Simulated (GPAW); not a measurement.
# Bands by layer and vacuum level of monolayer H-WTe2, part 2 of 5

Aim: the bands that angle-resolved photoemission would see on monolayer H-WTe2, and the vacuum level. Spin–orbit coupling is left out of the bands unless a step names it.

GPAW 26.7.0; DFT, PBEsol, PAW datasets of GPAW, plane waves, scalar-relativistic.

So far, gap on the k-mesh (eV): step 2 (the crystal that the slab is cut from) 0.942.

## (3) Relaxing the atoms

System of this step: Te2W. The cell holds 3 atoms: 2 Te and 1 W. Its edges and angles: a = 3.562 Å, b = 3.562 Å, c = 18.588 Å, α = 90.0°, β = 90.0°, γ = 120.0°. It derives from Te2W. How the cell was made: sheets cut from a layered crystal; 1 sheet. Regions: L1, 1 atom (1 Te); L2, 1 atom (1 W); L3, 1 atom (1 Te). Vacuum lies along c.

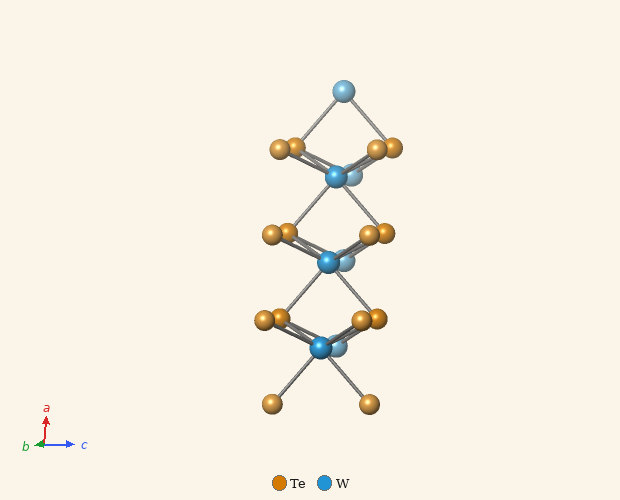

The cell of this step (tellurium orange, tungsten blue). 3×1×1 cells are drawn. Some periodic images of atoms are drawn too.

The cut or typed positions aren't at rest, and spectra shift with geometry, so the relaxation comes first.

File run.py:

```python
import json
import numpy as np
from ase import Atoms
from ase.parallel import paropen
from gpaw import GPAW, PW, FermiDirac, Mixer, MixerDif, setup_paths
from ase.constraints import FixAtoms
from ase.optimize import BFGS
from ase.filters import FrechetCellFilter

setup_paths.insert(0, '.')
atoms = Atoms(['Te', 'W', 'Te'],
              cell=[[3.561547, 0.0, 0.0], [-1.780773, 3.08439, 0.0], [0.0, 0.0, 18.587538]],
              scaled_positions=[[0.666667, 0.333333, 0.596504], [0.333333, 0.666667, 0.5], [0.666667, 0.333333, 0.403496]],
              pbc=(True, True, True))
params = dict(mode=PW(420),
              xc='PBEsol',
              kpts={'size': (6, 6, 1), 'gamma': True},
              occupations=FermiDirac(0.02),
              nbands=-8,
              maxiter=200,
              txt='gs.txt',
              mixer=Mixer(0.05, 8, 80))
atoms.calc = calc = GPAW(**params)
opt = BFGS(FrechetCellFilter(atoms, mask=[1, 1, 0, 0, 0, 1]), trajectory='relax.traj', logfile='relax.log')
done = opt.run(fmax=0.03, steps=45)
atoms.get_potential_energy()
ef = calc.get_fermi_level()
nk, ns = len(calc.get_ibz_k_points()), calc.get_number_of_spins()
out = dict(free=atoms.get_potential_energy(force_consistent=True), ef=ef, nel=calc.get_number_of_electrons(), cell=atoms.cell[:], frac=atoms.get_scaled_positions(wrap=False),
           eig=[[calc.get_eigenvalues(k, s) for k in range(nk)] for s in range(ns)], forces=atoms.get_forces(apply_constraint=False), done=bool(done))
out['v'] = calc.get_electrostatic_potential().mean(axis=(0, 1))
with paropen('out.json', 'w') as f:
    json.dump(out, f, default=lambda a: a.tolist())
```

Started as:

```console
gpaw-setup -f PBEsol Te > setup.log
gpaw-setup -f PBEsol W > setup.log
OMP_NUM_THREADS=1 mpirun -n 4 gpaw python run.py > run.log
```

Numbers of over 12 decimals in the logs are rounded to 6 here.

Output:

```text
__  _  _
 | _ |_)|_||  |
 |__||  | ||/\| - 26.7.0

units:  Angstrom and eV
cores:  4
OpenMP: True

Versions:

Paths:

Git-hashes:

OMP_NUM_THREADS: 1

Environment variables:
  GPAW_CPUPY:          False
  GPAW_DEBUG:          False
  GPAW_MPI_BACKEND:    cgpaw
  GPAW_MPI_OPTIONS:    None
  GPAW_NO_C_EXTENSION: False
  GPAW_NO_GPU_MPI:     False
  GPAW_TRACE:          False
  GPAW_USE_GPUS:       False

Input parameters:
  mode=PW(ecut=420.0),
  kpts=MonkhorstPack(size=(6, 6, 1), gamma=True),
  maxiter=200,
  mixer=Pulay(name='pulay', nmaxold=8, beta=0.05, weight=80, sigma=0.015, g_ss=None),
  nbands=-8,
  occupations=Occupations(name='fermi-dirac', width=0.02, fixmagmom=False),
  xc=XC(name='PBEsol')

Diagonalizing LCAO Hamiltonian
Converting LCAO to pw mode

           Te

        W

           Te

Atoms  # Å, Bohr magnetons
|   | symbol |         x |        y |         z |    initial magnetic moments |
|---|--------|-----------|----------|-----------|-----------------------------|
| 0 |     Te |  1.780775 | 1.028129 | 11.087541 | ( 0.0000,  0.0000,  0.0000) |
| 1 |      W | -0.000001 | 2.056261 |  9.293769 | ( 0.0000,  0.0000,  0.0000) |
| 2 |     Te |  1.780775 | 1.028129 |  7.499997 | ( 0.0000,  0.0000,  0.0000) |

Unit cell  # Å
| periodic |         x |        y |         z |   lengths |     angles |
|----------|-----------|----------|-----------|-----------|------------|
|      yes |  3.561547 | 0.000000 |  0.000000 |  3.561547 |  90.000000 |
|      yes | -1.780773 | 3.084390 |  0.000000 |  3.561547 |  90.000000 |
|      yes |  0.000000 | 0.000000 | 18.587538 | 18.587538 | 119.999994 |

Number of symmetries: 2
Symmetry operations  # r_c * U_cc + t_c -> r_c
|   | kind |            matrix            |
|---|------|------------------------------|
| 0 |  E   |  1, 0, 0,  0, 1, 0,  0, 0, 1 |
| 1 |  σ   |  1, 0, 0,  0, 1, 0,  0, 0,-1 |

BZ-sampling:
  Number of BZ points: 36
  Number of IBZ points: 20

  Monkhorst-Pack size: [6, 6, 1]
  Monkhorst-Pack shift: [0.083333, 0.083333, 0.0]

K-points  # in reciprocal-cell coordinates
|     |                                coordinates |     weight |
|-----|--------------------------------------------|------------|
|   0 | (  0.00000000,   0.00000000,   0.00000000) | 0.02777778 |
|   1 | (  0.00000000,   0.16666667,   0.00000000) | 0.05555556 |
|   2 | (  0.00000000,   0.33333333,   0.00000000) | 0.05555556 |
|   3 | (  0.00000000,   0.50000000,   0.00000000) | 0.02777778 |
|   4 | (  0.16666667,  -0.33333333,   0.00000000) | 0.05555556 |
|   5 | (  0.16666667,  -0.16666667,   0.00000000) | 0.05555556 |
|   6 | (  0.16666667,   0.00000000,   0.00000000) | 0.05555556 |
|   7 | (  0.16666667,   0.16666667,   0.00000000) | 0.05555556 |
|   8 | (  0.16666667,   0.33333333,   0.00000000) | 0.05555556 |
|   9 | (  0.16666667,   0.50000000,   0.00000000) | 0.05555556 |
| ... |                                            |            |
|  19 | (  0.50000000,   0.50000000,   0.00000000) | 0.02777778 |

Plane wave coefficients: 4050
Cutoff: 420.0 eV

Spin-components: 1 (collinear spins)
Bands:           21
Projectors:      16
Spin-degeneracy: 2
Datatype:        complex128

  Storage: CPU
  Wave functions: 26_510_400 bytes (6_627_600 per core)
  Projectors: 29_035_200 bytes (7_258_800 per core)

Parallelization:
  kpt:    4
  domain: 1
  band:   1

Density:
  Valence electrons: 26.0
  Components: 1
  Grid points: [18 18 90]
  Charge: 0.0  # |e|

Potential:
  Grid points: [18 18 90]

species:
  Te:
    name:    Tellurium
    Z:       52.0
    valence: 6
    core:    46
    charge:  0.0  # [|e|]
    compensation charges:
      type: gauss
      rc: 0.36  # [Å]
      lmax: 2
    cutoffs:
      filter: 2.09  # [Å]
      core: 3.17  # [Å]
    projectors
    | kind |    occ | energy [eV] | rcut [Å] |
    |------|--------|-------------|----------|
    |   5s |  2.000 |     -15.132 |    1.180 |
    |   5p |  4.000 |      -5.970 |    1.196 |
    |    s |        |      12.080 |    1.180 |
    |    p |        |      21.241 |    1.196 |
    |    d |        |       0.000 |    1.238 |

    Using partial waves for Te as LCAO basis

  W:
    name:    Tungsten
    Z:       74.0
    valence: 14
    core:    60
    charge:  0.0  # [|e|]
    compensation charges:
      type: gauss
      rc: 0.40  # [Å]
      lmax: 2
    cutoffs:
      filter: 2.36  # [Å]
      core: 3.02  # [Å]
    projectors
    | kind |    occ | energy [eV] | rcut [Å] |
    |------|--------|-------------|----------|
    |   5s |  2.000 |     -78.864 |    1.344 |
    |   6s |  2.000 |      -5.730 |    1.344 |
    |   5p |  6.000 |     -43.252 |    1.355 |
    |   6p |  0.000 |      -1.338 |    1.355 |
    |   5d |  4.000 |      -4.526 |    1.228 |
    |    d |        |      22.686 |    1.228 |

    Using partial waves for W as LCAO basis

Reference energy: -808066.588330  # eV

eigensolver:
  PPCG
  Converge bands: occupied
  niter=2

density mixing:
  Pulay-Mixer
  Linear mixing parameters: 0.05
  Old densities: 8
  Fourier metric: weight=80, sigma=0.015

occupation numbers:
  Fermi-Dirac:
    width: 0.0200  # eV

poisson solver:
  ecut: 3360.0  # eV

xc functional:
  name: PBEsol with 2 nearest neighbor stencil

Initialization done in: 1.119 s

convergence criteria:
- Maximum [total energy] change in last 3 cyles: 0.0005 eV / valence electron
- Maximum integral of absolute [dens]ity change: 0.0001 electrons / valence electron
- Maximum integral of absolute [eigenst]ate change: 4e-08 eV^2 / valence electron
maximum number of iterations: 200

SCF iterations
|iter     |     time |      energy | eigst |  dens |
|---------|----------|-------------|-------|-------|
|iter:   1|       0s |  -20.060847 | -0.07 |       |
|iter:   2|       1s |  -19.988200 | -1.53 | -1.19 |
|iter:   3|       2s |  -19.864811 | -2.35 | -1.23 |
|iter:   4|       3s |  -19.795512 | -2.47 | -1.33 |
|iter:   5|       4s |  -19.791594 | -2.28 | -1.56 |
|iter:   6|       5s |  -19.778668 | -2.79 | -1.94 |
|iter:   7|       6s |  -19.780112c| -3.48 | -2.45 |
|iter:   8|       7s |  -19.778586c| -3.58 | -2.46 |
|iter:   9|       8s |  -19.778351c| -4.68 | -2.85 |
|iter:  10|       8s |  -19.778331c| -5.35 | -3.26 |
|iter:  11|       9s |  -19.778328c| -5.80 | -3.68 |
|iter:  12|      10s |  -19.778327c| -6.39 | -4.09c|
|iter:  13|      11s |  -19.778327c| -7.03 | -4.50c|
|iter:  14|      12s |  -19.778327c| -7.36 | -4.88c|
|iter:  15|      13s |  -19.778327c| -7.65c| -5.05c|

Converged in 15 steps
SCF loop duration: 12.807 s (0.854 s/step)
Energy contributions relative to reference atoms: (reference = -808066.588330)

[...]
Extrapolated:    -19.808356

dipole moment: (3.084316, -1.780842, -0.000510)  # |e|*Ang

Fermi level: 0.856
Eigenvalues  # (at kpt = [0.000, 0.000, 0.000])
| band index |      eig [eV] | occ [0-2] |
|------------|---------------|-----------|
[...]
|        ... |               |           |
[...]
Gap: 1.135 eV
Transition (v -> c):
  (s=0, k=14, n=12, [0.33, 0.33, 0.00]) -> (s=0, k=14, n=13, [0.33, 0.33, 0.00])
No difference between direct/indirect transitions

Stress tensor  # eV/Ang^3
|        x |        y |         z |
|----------|----------|-----------|
[...]
Stress computation time: 0.697  # s

Forces  # eV/Ang
|        x |        y |        z |
|----------|----------|----------|
|  0.00001 | -0.00001 |  0.24666 |  # Te   0
| -0.00002 |  0.00001 |  0.00000 |  # W    1
|  0.00001 | -0.00001 | -0.24666 |  # Te   2

Force computation time: 0.072  # s
Interpolating wave functions to new cell

           Te

        W

           Te

Atoms  # Å, Bohr magnetons
|   | symbol |        x |        y |         z |    initial magnetic moments |
|---|--------|----------|----------|-----------|-----------------------------|
| 0 |     Te | 1.739660 | 1.004392 | 11.106926 | ( 0.0000,  0.0000,  0.0000) |
| 1 |      W | 0.000000 | 2.008785 |  9.293769 | ( 0.0000,  0.0000,  0.0000) |
| 2 |     Te | 1.739660 | 1.004392 |  7.480612 | ( 0.0000,  0.0000,  0.0000) |

Unit cell  # Å
| periodic |         x |         y |         z |   lengths |     angles |
|----------|-----------|-----------|-----------|-----------|------------|
|      yes |  3.479318 | -0.000000 |  0.000000 |  3.479318 |  90.000000 |
|      yes | -1.739659 |  3.013178 |  0.000000 |  3.479318 |  90.000000 |
|      yes |  0.000000 |  0.000000 | 18.587538 | 18.587538 | 120.000004 |

Number of symmetries: 2
Symmetry operations  # r_c * U_cc + t_c -> r_c
|   | kind |            matrix            |
|---|------|------------------------------|
| 0 |  E   |  1, 0, 0,  0, 1, 0,  0, 0, 1 |
| 1 |  σ   |  1, 0, 0,  0, 1, 0,  0, 0,-1 |

BZ-sampling:
  Number of BZ points: 36
  Number of IBZ points: 20

  Monkhorst-Pack size: [6, 6, 1]
  Monkhorst-Pack shift: [0.083333, 0.083333, 0.0]

K-points  # in reciprocal-cell coordinates
|     |                                coordinates |     weight |
|-----|--------------------------------------------|------------|
[...]
|   3 | (  0.00000000,   0.50000000,   0.00000000) | 0.02777778 |
|   4 | (  0.16666667,  -0.33333333,   0.00000000) | 0.05555556 |
|   5 | (  0.16666667,  -0.16666667,   0.00000000) | 0.05555556 |
|   6 | (  0.16666667,   0.00000000,   0.00000000) | 0.05555556 |
|   7 | (  0.16666667,   0.16666667,   0.00000000) | 0.05555556 |
|   8 | (  0.16666667,   0.33333333,   0.00000000) | 0.05555556 |
|   9 | (  0.16666667,   0.50000000,   0.00000000) | 0.05555556 |
| ... |                                            |            |
|  19 | (  0.50000000,   0.50000000,   0.00000000) | 0.02777778 |

Plane wave coefficients: 3826
Cutoff: 420.0 eV

Spin-components: 1 (collinear spins)
Bands:           21
Projectors:      16
Spin-degeneracy: 2
Datatype:        complex128

  Storage: CPU
  Wave functions: 25_381_440 bytes (6_345_360 per core)
  Projectors: 27_798_720 bytes (6_949_680 per core)

Parallelization:
  kpt:    4
  domain: 1
  band:   1

Density:
  Valence electrons: 26.0
  Components: 1
  Grid points: [18 18 90]
  Charge: 0.0  # |e|

Potential:
  Grid points: [18 18 90]

species:
  Te:
    name:    Tellurium
    Z:       52.0
    valence: 6
    core:    46
    charge:  0.0  # [|e|]
    compensation charges:
      type: gauss
      rc: 0.36  # [Å]
      lmax: 2
    cutoffs:
      filter: 2.09  # [Å]
      core: 3.17  # [Å]
    projectors
    | kind |    occ | energy [eV] | rcut [Å] |
    |------|--------|-------------|----------|
    |   5s |  2.000 |     -15.132 |    1.180 |
    |   5p |  4.000 |      -5.970 |    1.196 |
    |    s |        |      12.080 |    1.180 |
    |    p |        |      21.241 |    1.196 |
    |    d |        |       0.000 |    1.238 |

    Using partial waves for Te as LCAO basis

  W:
    name:    Tungsten
    Z:       74.0
    valence: 14
    core:    60
    charge:  0.0  # [|e|]
    compensation charges:
      type: gauss
      rc: 0.40  # [Å]
      lmax: 2
    cutoffs:
      filter: 2.36  # [Å]
      core: 3.02  # [Å]
    projectors
    | kind |    occ | energy [eV] | rcut [Å] |
    |------|--------|-------------|----------|
    |   5s |  2.000 |     -78.864 |    1.344 |
    |   6s |  2.000 |      -5.730 |    1.344 |
    |   5p |  6.000 |     -43.252 |    1.355 |
    |   6p |  0.000 |      -1.338 |    1.355 |
    |   5d |  4.000 |      -4.526 |    1.228 |
    |    d |        |      22.686 |    1.228 |

    Using partial waves for W as LCAO basis

Reference energy: -808066.588330  # eV

eigensolver:
  PPCG
  Converge bands: occupied
  niter=2

density mixing:
  Pulay-Mixer
  Linear mixing parameters: 0.05
  Old densities: 8
  Fourier metric: weight=80, sigma=0.015

occupation numbers:
  Fermi-Dirac:
    width: 0.0200  # eV

poisson solver:
  ecut: 3360.0  # eV

xc functional:
  name: PBEsol with 2 nearest neighbor stencil

Initialization done in: 0.394 s

convergence criteria:
- Maximum [total energy] change in last 3 cyles: 0.0005 eV / valence electron
- Maximum integral of absolute [dens]ity change: 0.0001 electrons / valence electron
- Maximum integral of absolute [eigenst]ate change: 4e-08 eV^2 / valence electron
maximum number of iterations: 200

SCF iterations
|iter     |     time |      energy | eigst |  dens |
|---------|----------|-------------|-------|-------|
|iter:   1|      45s |  -20.928783 | -0.81 |       |
|iter:   2|      46s |  -20.294422 | -2.13 | -1.07 |
|iter:   3|      46s |  -19.861348 | -1.67 | -1.26 |
|iter:   4|      47s |  -19.902878 | -3.05 | -1.75 |
|iter:   5|      48s |  -19.816923 | -2.07 | -1.60 |
|iter:   6|      49s |  -19.816015 | -4.02 | -2.29 |
|iter:   7|      50s |  -19.813658c| -3.82 | -2.35 |
|iter:   8|      51s |  -19.813547c| -4.96 | -2.88 |
|iter:   9|      51s |  -19.813522c| -5.30 | -3.09 |
|iter:  10|      52s |  -19.813519c| -6.25 | -3.73 |
|iter:  11|      53s |  -19.813519c| -6.67 | -3.88 |
|iter:  12|      54s |  -19.813519c| -7.27 | -4.25c|
|iter:  13|      55s |  -19.813519c| -7.49c| -4.50c|

Converged in 13 steps
SCF loop duration: 10.523 s (0.809 s/step)
Energy contributions relative to reference atoms: (reference = -808066.588330)

Energy contributions:
  Kinetic:          24.153853
  Coulomb:         -23.382278
  Zero:              0.076414
  External:          0.000000
  Xc:              -20.661507
  Entropy:          -0.000000
  Spinorbit:         0.000000
  ----------------------------
  Free energy:     -19.813519
  Extrapolated:    -19.813519

dipole moment: (3.115092, -1.798610, -0.000512)  # |e|*Ang

Fermi level: 1.007
Eigenvalues  # (at kpt = [0.000, 0.000, 0.000])
| band index |      eig [eV] | occ [0-2] |
|------------|---------------|-----------|
[...]
|        ... |               |           |
[...]
|         16 |         3.863 |     0.000 |
|         17 |         4.269 |     0.000 |
|         18 |         4.741 |     0.000 |
|         19 |         5.341 |     0.000 |
|         20 |         6.329 |     0.000 |

Gap: 1.250 eV
Transition (v -> c):
  (s=0, k=14, n=12, [0.33, 0.33, 0.00]) -> (s=0, k=14, n=13, [0.33, 0.33, 0.00])
No difference between direct/indirect transitions

Stress tensor  # eV/Ang^3
|         x |         y |        z |
|-----------|-----------|----------|
| -0.000120 | -0.000000 | 0.000000 |
| -0.000000 | -0.000120 | 0.000000 |
|  0.000000 |  0.000000 | 0.000864 |

Stress computation time: 0.693  # s

Forces  # eV/Ang
|        x |        y |        z |
|----------|----------|----------|
| -0.00000 |  0.00000 | -0.00544 |  # Te   0
|  0.00001 | -0.00000 |  0.00000 |  # W    1
| -0.00000 |  0.00000 |  0.00544 |  # Te   2

Force computation time: 0.071  # s
```

The job ended after 59 s (4 MPI ranks of Arm Neoverse V1, shared host; 3.9 min of CPU time).

The steps of the relaxation:

```
step  energy less that of the first step (eV)  largest force (eV/Å)  volume (Å³)
   1                                   0.0000                0.2019       204.19
   2                                  -0.0109                0.0992       202.93
   3                                  -0.0282                0.2763       197.97
   4                                  -0.0300                0.2467       197.58
   5                                  -0.0352                0.0054       194.87
```

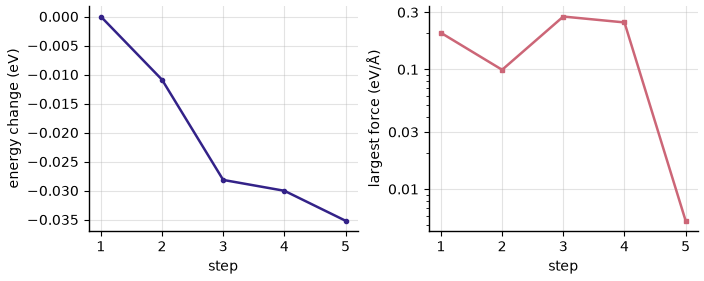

Energy and largest force along the relaxation.

```
cell as run  before  after  change
      a (Å)   3.562  3.479  -2.3 %
      b (Å)   3.562  3.479  -2.3 %
```

The atoms that moved most (Å, along periodic axes as changes of fractional coordinates times the final cell, across vacuum about the mean position):

```
atom     dx     dy      dz  length
 Te1  0.000  0.000   0.019   0.019
 Te3  0.000  0.000  -0.019   0.019
```

The relaxed structure:

```cif
data_structure
_symmetry_space_group_name_H-M 'P 1'
_symmetry_Int_Tables_number 1
_cell_length_a 3.4793
_cell_length_b 3.4793
_cell_length_c 18.5875
_cell_angle_alpha 90.000
_cell_angle_beta 90.000
_cell_angle_gamma 120.000
_cell_volume 194.87
loop_
_atom_site_label
_atom_site_type_symbol
_atom_site_fract_x
_atom_site_fract_y
_atom_site_fract_z
_atom_site_occupancy
Te1 Te 0.66667 0.33333 0.59755 1
W2 W 0.33333 0.66667 0.50000 1
Te3 Te 0.66667 0.33333 0.40245 1
```

This step gave:

* free energy: -19.81 eV
* Fermi energy: 1.007 eV
* gap on the k-mesh: 1.250 eV
* ionisation potential, upper face: 4.756 eV
* upper vacuum level less the lowest empty level (Kohn–Sham affinity): 3.506 eV
* ionisation potential, lower face: 4.756 eV

The relaxation ends with a reported largest force of 0.0054 eV/Å.

[end of part 2 of 5]

[Logs are printed without paths, hosts, clocks, repeated set-up lines and the standing remarks that a program may print on its own settings, such as how far it seeks lower states.]

[Hosts, paths, dates, database ids (printed as entryN), source tags and the programs' standing remarks are cut or masked in the printed files.]

[Maps of the electrostatic potential energy from the unnamed code leave out the sawtooth potential of an applied field or a dipole correction, so their vacuum need not be flat; work functions include it.]
